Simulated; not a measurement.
# La interstitial in LaOF: how the atoms around it move

A La interstitial in LaOF, a crystal with space group R3̄m: charge state +2, in a supercell of 37 atoms whose total spin moment was set to 1 μB. The atoms were relaxed with PBEsol.

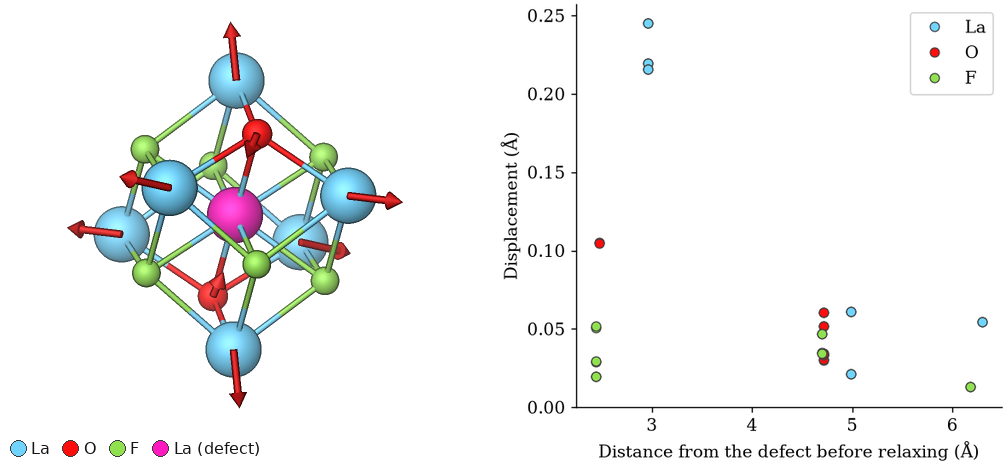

Left: the surroundings of the defect before relaxing, with arrows 6 times as long as the displacements. Right: how far each other atom moves.

The nearest neighbours of the La atom are six F and two O. Their distance from it shrinks from 2.45 to 2.41 Å on average. The largest displacement of another atom is 0.25 Å; beyond 3.5 Å, half the shortest distance between a defect and its periodic image, no atom moves by more than 0.07 Å.

Cost of the run (relaxation of atoms, PBEsol, spin-polarised, La13O12F12, 37 atoms, charge +2, k-mesh 1×1×1, cutoff 420 eV): 3.2 min of wall time on 2 threads of Arm Neoverse V2, shared host.
